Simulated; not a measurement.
**Run report: SiN$_{3}$H$_{7}$, molecular dynamics (part 1 of 2)**

- system: SiN$_{3}$H$_{7}$, SMILES N[SiH](N)N
- method: RKS PBE/6-31G*

The geometry comes from this level: PBE0-D4/def2-TZVP. Figures and captions count atoms from 1; the log counts them from 0 in places.

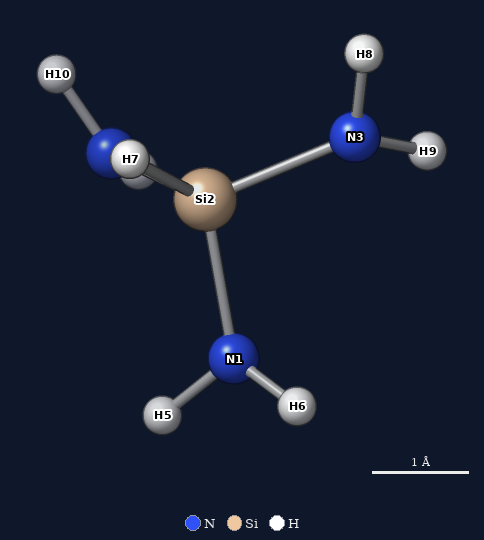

The starting structure (ball-and-stick view, seen at a tilt; atoms are numbered from 1 in the order of the input). Bond lengths as drawn: H–N 1.01 Å, H–Si 1.49 Å and N–Si 1.71 to 1.72 Å.

**Results in brief**

| quantity | value |
| --- | --- |
| outcome | finished |
| mean temperature over the second half | 654 K |
| trajectory | 20 steps, 20 fs |
| ensemble | nvt_nose_hoover |
| temperature in the input | 1500 K |
| time step | 1 fs |
| potential energy (last step) | −12452.4713 eV |
| SCF solution under orbital rotations (last step) | stable |
| largest force (length of the vector) (last step) | 3.937 eV/Å |
| dipole moment (last step) | 2.03 D |
| hardware | 4 threads of Arm Neoverse V1, 23 GiB of memory available, shared host |
| wall time | 16 s (CPU time 58 s) |
| peak memory | 0.12 GiB |

**Remarks**

So short a trajectory is not equilibrated. The temperature stays far from the 1500 K of the thermostat over the second half: the run isn't equilibrated.

**Input**
```yaml
crystal:
  periodic: [false, false, false]
  atoms:
    - {symbol: N, position_ang: [-1.224168, 0.988658, -0.077126]}
    - {symbol: Si, position_ang: [0.312440, 0.237708, -0.035608]}
    - {symbol: N, position_ang: [0.419739, -0.397827, 1.554460]}
    - {symbol: N, position_ang: [0.330375, -0.746539, -1.440829]}
    - {symbol: H, position_ang: [-1.591506, 1.335456, -0.947217]}
    - {symbol: H, position_ang: [-1.542082, 1.528256, 0.710298]}
    - {symbol: H, position_ang: [1.549005, 1.060004, -0.168226]}
    - {symbol: H, position_ang: [1.318297, -0.613193, 1.953351]}
    - {symbol: H, position_ang: [-0.303104, -0.990751, 1.929460]}
    - {symbol: H, position_ang: [1.205368, -1.053793, -1.831846]}
    - {symbol: H, position_ang: [-0.409065, -1.404981, -1.626216]}
basis:
  gaussian: {orbitals: "6-31G*"}
hamiltonian: {xc: {name: PBE}}
md: {timestep: 1 fs, n_steps: 20, ensemble: nvt_nose_hoover, temperature: 1500, initial_velocities: maxwell_boltzmann, seed: 64}
```

Run as:
```bash
dft run in.yaml --threads 4 --pin off --events-out ev --progress --plain --max-ram 10444MiB
```

**Output**
```
Functional definition: PBE
  name "PBE"
  cite "Perdew, Burke & Ernzerhof, Phys. Rev. Lett. 77, 3865 (1996) doi:10.1103/PhysRevLett.77.3865"
  parent pbe
  parameter kappa = 0.804
  parameter beta = 0.06672455060314922
  exchange = pbe_x(kappa = kappa, mu = beta*pi^2/3)
  correlation = pbe_c(beta = beta)
1062 factors; their error is unknown
mean field evaluation 1: about -12433.9168 eV, gradient 1.0e2 eV
mean field evaluation 2: about -12392.8313 eV, gradient 1.6e2 eV
mean field evaluation 4: about -12453.3470 eV, gradient 4.5e0 eV
mean field evaluation 8: about -12453.3522 eV, gradient 2.1e-1 eV
mean field evaluation 16: about -12453.3523 eV, gradient 3.0e-5 eV
mean field -12453.35227639 eV, -457.6522549719 hartree, gradient 3.0e-5 eV, S^2 0.000000; 0 other end points of the search recorded, 0 dependent functions left out
the calculation of the forces begins
reference -12453.35230803 eV, -457.6522561347 hartree; 21, 21 occupied and 57, 57 virtual orbitals, 1062 factors
md step     0: t =     0.00 fs  T =  1500.0 K  F+E_penalty+E_count = -12453.35227639 eV  E_kin = 1.745010 eV  conserved = -12451.60726640 eV  (26 SCF iters)
these checks for a lower state are left out or cut short: starts, cluster_reference, orbital_swaps, neighbouring_geometries, increment
1062 factors; their error is unknown
mean field -12452.98486790 eV, -457.6387529589 hartree, gradient 1.1e-5 eV, S^2 0.000000; 0 other end points of the search recorded, 0 dependent functions left out
[... from here on the field's lines of each further geometry are left out, up to the last ...]
md step     1: t =     1.00 fs  T =  1217.9 K  F+E_penalty+E_count = -12452.98486790 eV  E_kin = 1.416833 eV  conserved = -12451.56804193 eV  (28 SCF iters)
md step     2: t =     2.00 fs  T =   979.5 K  F+E_penalty+E_count = -12452.65585074 eV  E_kin = 1.139464 eV  conserved = -12451.51644458 eV  (29 SCF iters)
md step     3: t =     3.00 fs  T =  1197.7 K  F+E_penalty+E_count = -12452.97877313 eV  E_kin = 1.393355 eV  conserved = -12451.58560918 eV  (29 SCF iters)
md step     4: t =     4.00 fs  T =  1303.2 K  F+E_penalty+E_count = -12453.10485948 eV  E_kin = 1.516015 eV  conserved = -12451.58924741 eV  (28 SCF iters)
md step     5: t =     5.00 fs  T =  1081.2 K  F+E_penalty+E_count = -12452.82182638 eV  E_kin = 1.257785 eV  conserved = -12451.56468921 eV  (29 SCF iters)
md step     6: t =     6.00 fs  T =   777.7 K  F+E_penalty+E_count = -12452.45272066 eV  E_kin = 0.904764 eV  conserved = -12451.54885496 eV  (29 SCF iters)
md step     7: t =     7.00 fs  T =   630.0 K  F+E_penalty+E_count = -12452.26830858 eV  E_kin = 0.732926 eV  conserved = -12451.53654779 eV  (29 SCF iters)
md step     8: t =     8.00 fs  T =   766.7 K  F+E_penalty+E_count = -12452.44017512 eV  E_kin = 0.891953 eV  conserved = -12451.54974696 eV  (28 SCF iters)
md step     9: t =     9.00 fs  T =  1001.6 K  F+E_penalty+E_count = -12452.75208324 eV  E_kin = 1.165161 eV  conserved = -12451.58900162 eV  (29 SCF iters)
md step    10: t =    10.00 fs  T =   906.6 K  F+E_penalty+E_count = -12452.65265724 eV  E_kin = 1.054670 eV  conserved = -12451.60074180 eV  (30 SCF iters)
md step    11: t =    11.00 fs  T =   492.1 K  F+E_penalty+E_count = -12452.09848670 eV  E_kin = 0.572463 eV  conserved = -12451.52933585 eV  (29 SCF iters)
md step    12: t =    12.00 fs  T =   456.6 K  F+E_penalty+E_count = -12452.06418402 eV  E_kin = 0.531146 eV  conserved = -12451.53680424 eV  (29 SCF iters)
md step    13: t =    13.00 fs  T =   767.3 K  F+E_penalty+E_count = -12452.48218041 eV  E_kin = 0.892634 eV  conserved = -12451.59399992 eV  (30 SCF iters)
md step    14: t =    14.00 fs  T =   812.0 K  F+E_penalty+E_count = -12452.51958466 eV  E_kin = 0.944616 eV  conserved = -12451.58039648 eV  (29 SCF iters)
md step    15: t =    15.00 fs  T =   589.4 K  F+E_penalty+E_count = -12452.23814531 eV  E_kin = 0.685697 eV  conserved = -12451.55881782 eV  (30 SCF iters)
md step    16: t =    16.00 fs  T =   371.1 K  F+E_penalty+E_count = -12451.96499789 eV  E_kin = 0.431705 eV  conserved = -12451.54037358 eV  (30 SCF iters)
md step    17: t =    17.00 fs  T =   399.2 K  F+E_penalty+E_count = -12451.99268860 eV  E_kin = 0.464348 eV  conserved = -12451.53606355 eV  (29 SCF iters)
md step    18: t =    18.00 fs  T =   696.6 K  F+E_penalty+E_count = -12452.36512880 eV  E_kin = 0.810401 eV  conserved = -12451.56345997 eV  (30 SCF iters)
md step    19: t =    19.00 fs  T =   937.6 K  F+E_penalty+E_count = -12452.67706433 eV  E_kin = 1.090802 eV  conserved = -12451.59659985 eV  (30 SCF iters)
the calculation of the forces begins
reference -12452.47125488 eV, -457.6198780285 hartree; 21, 21 occupied and 57, 57 virtual orbitals, 1062 factors
1062 factors; their error is unknown
mean field evaluation 192: about -12452.4712 eV, gradient 1.0e-2 eV
mean field -12452.47122365 eV, -457.6198768810 hartree, gradient 2.7e-5 eV, S^2 0.000000; 1 other end points of the search recorded, 0 dependent functions left out
the calculation of the forces begins
reference -12452.47125488 eV, -457.6198780285 hartree; 21, 21 occupied and 57, 57 virtual orbitals, 1062 factors
md step    20: t =    20.00 fs  T =   770.1 K  F+E_penalty+E_count = -12452.47122365 eV  E_kin = 0.895889 eV  conserved = -12451.58742958 eV  (29 SCF iters)
```

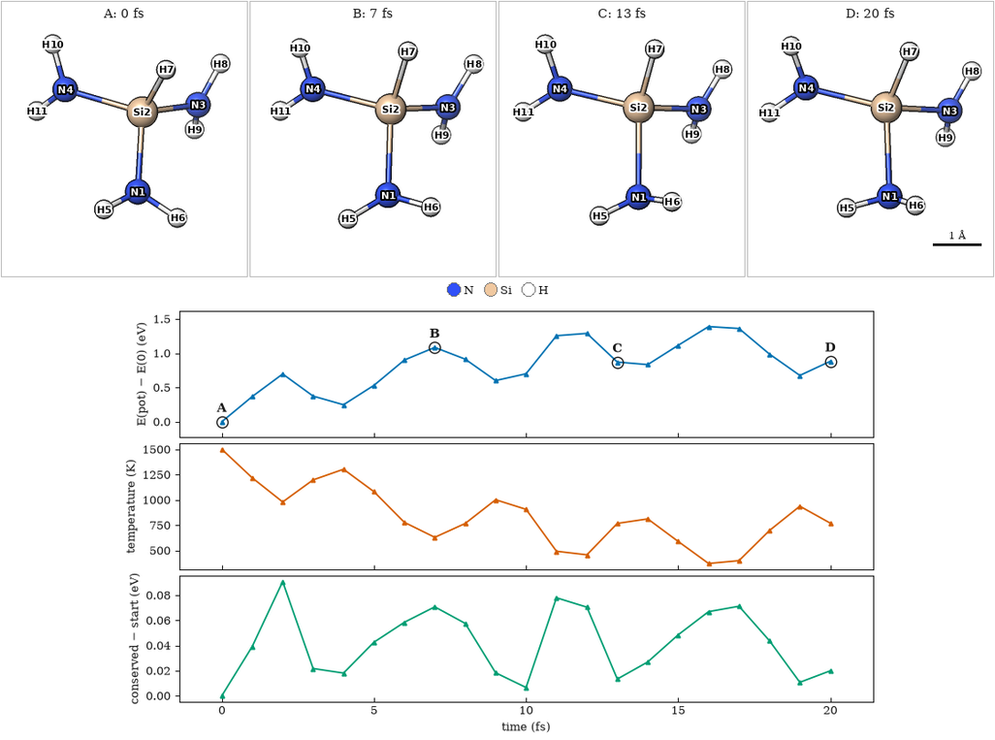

Frames of the molecular dynamics (ball-and-stick, seen at a tilt) above the curves, on which the letters mark them. The trajectory kept here has 21 frames over 20 fs. The temperature starts at 1500 K, ranges from 371 to 1500 K and averages 654 K over the second half. The potential energy ends 0.881 eV above its first value. The conserved quantity stays within 0.091 eV. After an unweighted best fit of the last frame on the first, the root-mean-square displacement is 0.35 Å, and H6 has moved furthest (0.57 Å).

```
Total energy: -12452.47125488 eV, -457.6198780285 hartree
Atom 0 at    -1.329337     0.980013     0.077089 Å, force     2.245759    -1.148782    -0.078627 eV/Å
Atom 1 at     0.377672     0.161975    -0.065066 Å, force    -1.266237     0.601166     1.233350 eV/Å
Atom 2 at     0.336013    -0.279268     1.656725 Å, force     2.253812     1.900549    -2.609406 eV/Å
Atom 3 at     0.364826    -0.740535    -1.572483 Å, force     1.457094     0.194005    -0.455332 eV/Å
Atom 4 at    -1.687340     0.972385    -0.852748 Å, force    -0.808666    -0.159026    -1.544009 eV/Å
Atom 5 at    -1.185886     1.970702     0.211573 Å, force     0.106551     0.839689     0.724862 eV/Å
Atom 6 at     1.818070     0.714952    -0.129550 Å, force    -0.711105     0.156962    -0.164973 eV/Å
Atom 7 at     1.170559    -0.573468     2.105302 Å, force     1.289126    -0.487246     0.505270 eV/Å
Atom 8 at    -0.403756    -0.788227     1.973321 Å, force    -3.095255    -1.750924     1.242838 eV/Å
Atom 9 at     1.249030    -0.716552    -2.165396 Å, force    -1.465360    -0.155569     1.024547 eV/Å
Atom 10 at    -0.405135    -1.219506    -2.036710 Å, force    -0.005721     0.009176     0.121480 eV/Å
Dipole moment:     0.109273    -0.168733    -0.371681 e Å
```

**Trajectory as extended XYZ (Å, eV, eV/Å), 21 frames, from step=0 to step=20**
```
11
Properties=species:S:1:pos:R:3:forces:R:3 step=0 time_fs=0.0 energy=-12453.35228 temperature=1500.0
N    -1.2242    0.9887   -0.0771   -0.3021  -0.2338   0.0362
Si    0.3124    0.2377   -0.0356    0.2861   0.2214  -0.0338
N     0.4197   -0.3978    1.5545   -0.0504   0.2511   0.3092
N     0.3304   -0.7465   -1.4408   -0.0704   0.1737  -0.3553
H    -1.5915    1.3355   -0.9472   -0.1893   0.1936  -0.4798
H    -1.5421    1.5283    0.7103   -0.1619   0.2997   0.4327
H     1.5490    1.0600   -0.1682    0.2937   0.0839  -0.0186
H     1.3183   -0.6132    1.9534    0.5082  -0.1127   0.2129
H    -0.3031   -0.9908    1.9295   -0.4005  -0.3414   0.1904
H     1.2054   -1.0538   -1.8318    0.4955  -0.1619  -0.2107
H    -0.4091   -1.4050   -1.6262   -0.4087  -0.3734  -0.0832
11
Properties=species:S:1:pos:R:3:forces:R:3 step=1 time_fs=1.0 energy=-12452.98487 temperature=1217.9
N    -1.2392    0.9883   -0.0740    1.2326  -1.3028   2.0538
Si    0.3191    0.2315   -0.0351    0.0290   0.5665  -0.0992
N     0.4121   -0.3936    1.5576    2.2158   3.3495  -2.0484
N     0.3303   -0.7415   -1.4419    1.0870  -0.8252  -1.3174
H    -1.6138    1.3043   -0.9004   -1.0941   0.9676  -2.6849
H    -1.4906    1.5815    0.6926   -0.2336   0.4170   0.6727
H     1.5970    1.0104   -0.1817    0.0455   0.0688   0.0340
H     1.2840   -0.5951    1.9497    1.8990  -0.3487   0.7846
H    -0.2502   -0.9450    1.8959   -4.0560  -3.2458   2.0148
H     1.2464   -1.0407   -1.8680   -1.1968   0.3590   0.5719
H    -0.4166   -1.4048   -1.6530    0.0715  -0.0060   0.0181
11
Properties=species:S:1:pos:R:3:forces:R:3 step=2 time_fs=2.0 energy=-12452.65585 temperature=979.5
N    -1.2533    0.9870   -0.0695    2.0010  -1.3824   3.2391
Si    0.3258    0.2255   -0.0347   -0.1455   0.8539  -0.2465
N     0.4061   -0.3871    1.5593    3.2613   4.6753  -2.9254
N     0.3309   -0.7371   -1.4439    1.5392  -1.4866  -1.9658
H    -1.6467    1.2824   -0.8794   -1.4647   1.1870  -3.4749
H    -1.4415    1.6386    0.6814   -0.1648   0.1405   0.3423
H     1.6455    0.9615   -0.1948   -0.2220   0.0508   0.0958
H     1.2679   -0.5804    1.9536    2.4180  -0.4308   1.0135
H    -0.2361   -0.9303    1.8816   -5.6039  -4.5256   2.7446
H     1.2760   -1.0241   -1.8987   -2.1168   0.5794   1.0377
H    -0.4234   -1.4047   -1.6795    0.4982   0.3386   0.1395
11
Properties=species:S:1:pos:R:3:forces:R:3 step=3 time_fs=3.0 energy=-12452.97877 temperature=1197.7
N    -1.2661    0.9848   -0.0627    1.5826  -0.3998   2.4296
Si    0.3324    0.2198   -0.0344   -0.2722   1.0617  -0.5028
N     0.4022   -0.3773    1.5590    1.0935   2.0473  -0.9681
N     0.3327   -0.7336   -1.4473    1.5150  -1.7531  -2.2285
H    -1.6935    1.2719   -0.8915   -0.7211   0.6420  -1.9858
H    -1.3938    1.6972    0.6734   -0.1233  -0.3952  -0.2667
H     1.6919    0.9131   -0.2070   -0.4677   0.0498   0.1592
H     1.2750   -0.5698    1.9671    1.6330  -0.3072   0.6934
H    -0.2756   -0.9589    1.8936   -2.6217  -2.0592   1.2602
H     1.2853   -1.0020   -1.9195   -2.3393   0.5782   1.1812
H    -0.4254   -1.4013   -1.7047    0.7210   0.5356   0.2283
11
Properties=species:S:1:pos:R:3:forces:R:3 step=4 time_fs=4.0 energy=-12453.10486 temperature=1303.2
N    -1.2778    0.9823   -0.0542    0.7698   0.7359   0.9083
Si    0.3390    0.2144   -0.0342   -0.3992   1.1721  -0.8206
N     0.3991   -0.3661    1.5580   -0.6478  -0.8940   1.3701
N     0.3354   -0.7314   -1.4522    1.1300  -1.6248  -2.0525
H    -1.7472    1.2675   -0.9227    0.4436  -0.0286   0.1380
H    -1.3474    1.7519    0.6628   -0.1856  -0.9270  -0.7995
H     1.7337    0.8652   -0.2177   -0.6645   0.0740   0.2199
H     1.2977   -0.5621    1.9873    0.1891  -0.0894   0.0667
H    -0.3402   -1.0073    1.9176    0.6017   0.6351  -0.2790
H     1.2722   -0.9744   -1.9290   -1.9189   0.4128   1.0006
H    -0.4205   -1.3928   -1.7278    0.6818   0.5340   0.2479
11
Properties=species:S:1:pos:R:3:forces:R:3 step=5 time_fs=5.0 energy=-12452.82183 temperature=1081.2
N    -1.2889    0.9803   -0.0452    0.2849   1.4276  -0.1860
Si    0.3454    0.2095   -0.0343   -0.5513   1.1884  -1.1245
N     0.3956   -0.3556    1.5580   -1.0339  -2.4658   2.8103
N     0.3390   -0.7303   -1.4585    0.2803  -1.1199  -1.3484
H    -1.7967    1.2629   -0.9526    1.3084  -0.4185   1.5708
H    -1.3027    1.7978    0.6447   -0.3252  -1.2713  -1.0771
H     1.7692    0.8179   -0.2263   -0.7991   0.1254   0.2710
H     1.3222   -0.5553    2.0082   -1.0410   0.0847  -0.4894
H    -0.3991   -1.0496    1.9390    2.2529   2.0166  -1.0307
H     1.2408   -0.9428   -1.9288   -0.7599   0.1006   0.4244
H    -0.4091   -1.3792   -1.7485    0.3838   0.3323   0.1797
```
